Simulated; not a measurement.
# SiGeHO (doublet): geometry optimisation

Aim: relax a generated start of SiGeHO (doublet) and see which bonds hold.

The runs use an electronic-structure code, Gaussian basis; UKS PBE0/def2-TZVP.

### 1 The system as given

4 atoms, charge 0, spin multiplicity 2.

Atoms are counted from 1 here; the program's logs count them from 0.

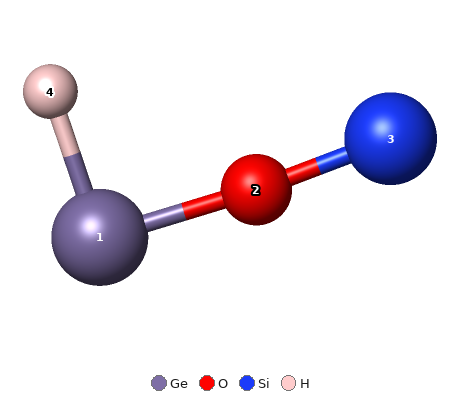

As it starts; germanium purple, oxygen red, silicon blue, hydrogen pink; atoms are numbered from 1 in the order of the file.

The start was built by rule and, where that kept it together, relaxed with GFN2-xTB. Sticks and bond lists go by distance. No spin-orbit coupling is included. 

### 2 Relaxation

The input, in.yaml:

```yaml
crystal:
  periodic: [false, false, false]
  atoms:
    - {symbol: Ge, position_ang: [-1.029528, -0.200861, -0.000592]}
    - {symbol: O, position_ang: [0.746506, 0.075760, 0.000068]}
    - {symbol: Si, position_ang: [2.285475, 0.423816, 0.001199]}
    - {symbol: H, position_ang: [-1.336835, 1.463749, 0.008148]}
basis:
  gaussian: {orbitals: def2-TZVP}
magnetization: {spin_polarized: true, initial_magnetization: 1}
hamiltonian: {xc: pbe0}
relax: {f_tol: 0.004, max_steps: 80}
```

Command:

```sh
> dft run in.yaml --threads 1 --pin off --events-out ev --progress --plain --max-ram 2176MiB
```

Standard output, cut to the lines that bear on the results:

```text
Functional definition: PBE0
  name "PBE0"
  cite "Adamo & Barone, J. Chem. Phys. 110, 6158 (1999) doi:10.1063/1.478522"
  cite "Perdew, Burke & Ernzerhof, Phys. Rev. Lett. 77, 3865 (1996) doi:10.1103/PhysRevLett.77.3865"
  parent pbe
[...]
864 factors; their error is unknown
[...]
mean field -66446.40934539 eV, -2441.8605044491 hartree, gradient 1.0e-5 eV, S^2 0.759918; 1 other end points of the search recorded, 0 dependent functions left out
[...]
reference -66446.40936962 eV, -2441.8605053396 hartree; 28, 27 occupied and 94, 95 virtual orbitals, 864 factors
relax step   1: F+E_penalty+E_count = -66446.40934539 eV  Δ(F+E_penalty+E_count) = +0.000e0 eV  max|allowed force component| = 9.347e-1 eV/Å  Δτ_max = 0.0000 Å  (73 SCF iters, accepted)
[...]
relax step   6: F+E_penalty+E_count = -66446.48375721 eV  Δ(F+E_penalty+E_count) = -1.544e-3 eV  max|allowed force component| = 9.373e-2 eV/Å  Δτ_max = 0.0376 Å  (63 SCF iters, accepted)
[...]
relax step   7: F+E_penalty+E_count = -66446.48390405 eV  Δ(F+E_penalty+E_count) = -1.468e-4 eV  max|allowed force component| = 1.800e-3 eV/Å  Δτ_max = 0.0035 Å  (60 SCF iters, accepted)
864 factors; their error is unknown
[...]
mean field -66446.48390405 eV, -2441.8632444295 hartree, gradient 2.0e-5 eV, S^2 0.760423; 2 other end points of the search recorded, 0 dependent functions left out
[...]
reference -66446.48392831 eV, -2441.8632453209 hartree; 28, 27 occupied and 94, 95 virtual orbitals, 864 factors
Total energy: -66446.48392831 eV, -2441.8632453209 hartree
Atom 0 at    -1.045783    -0.162713    -0.000388 Å, force     0.000060     0.001450     0.000007 eV/Å
Atom 1 at     0.768012     0.184650     0.000622 Å, force    -0.001106     0.000622     0.000004 eV/Å
Atom 2 at     2.346077     0.339630     0.000737 Å, force     0.000380    -0.000272    -0.000002 eV/Å
Atom 3 at    -1.402689     1.400896     0.007852 Å, force     0.000666    -0.001800    -0.000010 eV/Å
Dipole moment:     0.192156    -0.007260    -0.000121 e Å
```

Run time: 67 s. Hardware: 1 thread of Intel Xeon Platinum 8259CL at 2.50GHz, shared host; peak memory 0.34 GiB.

Relaxation path:

```csv
step,energy from step 1 (eV),largest force component (eV/Å)
1,0.0000,0.9347
2,-0.0544,0.4874
3,-0.0662,0.2159
4,-0.0692,0.1261
5,-0.0729,0.0494
6,-0.0744,0.0937
7,-0.0746,0.0018
```

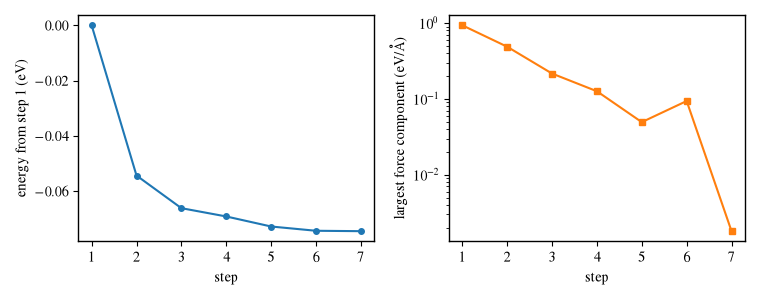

Energy and largest force along the relaxation.

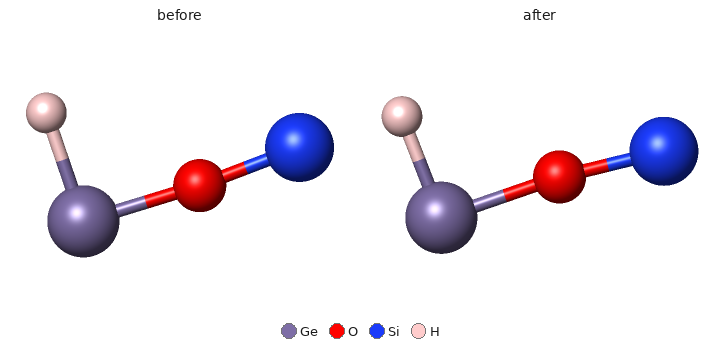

Before and after, at one scale.

Distances of close pairs at the start and the end, largest changes first:

```csv
bond,before (Å),after (Å),change (Å)
Ge1–H4,1.693,1.604,-0.089
Ge1–O2,1.797,1.847,+0.049
O2–Si3,1.578,1.586,+0.008
```

Mulliken charges at the end point, from the report:

```csv
atom,value (e)
Ge1,0.17
O2,-0.36
Si3,0.24
H4,-0.05
```

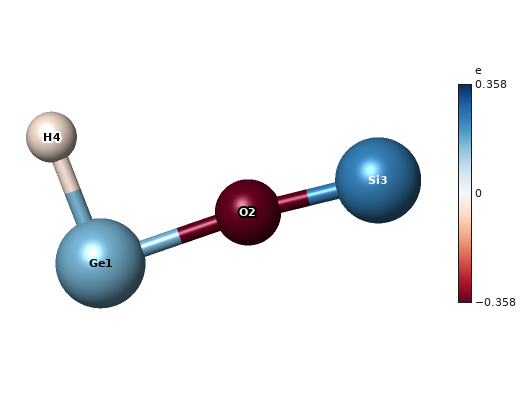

Mulliken charges at the end point, from the report, as colours on the atoms.

At the end: Bond lengths: Ge1–O2 1.847 Å, Ge1–H4 1.604 Å, O2–Si3 1.586 Å. Angles: O2–Ge1–H4 92.0°, Ge1–O2–Si3 174.8°.

### 3 Summary of results

| quantity | value |
| --- | --- |
| steps | 7 |
| energy gained | 0.075 eV |
| shift from the start (rms) | 0.091 Å |
| total energy | -66446.4839 eV |
| dipole moment | 0.92 D |
| ⟨S²⟩ | 0.760 |

What this shows: The bonds of the start are those of the end. Ge1–H4 went from 1.693 to 1.604 Å. No vibrations were run, so this is a stationary point, not a proven minimum, and this spin need not be the ground state's.
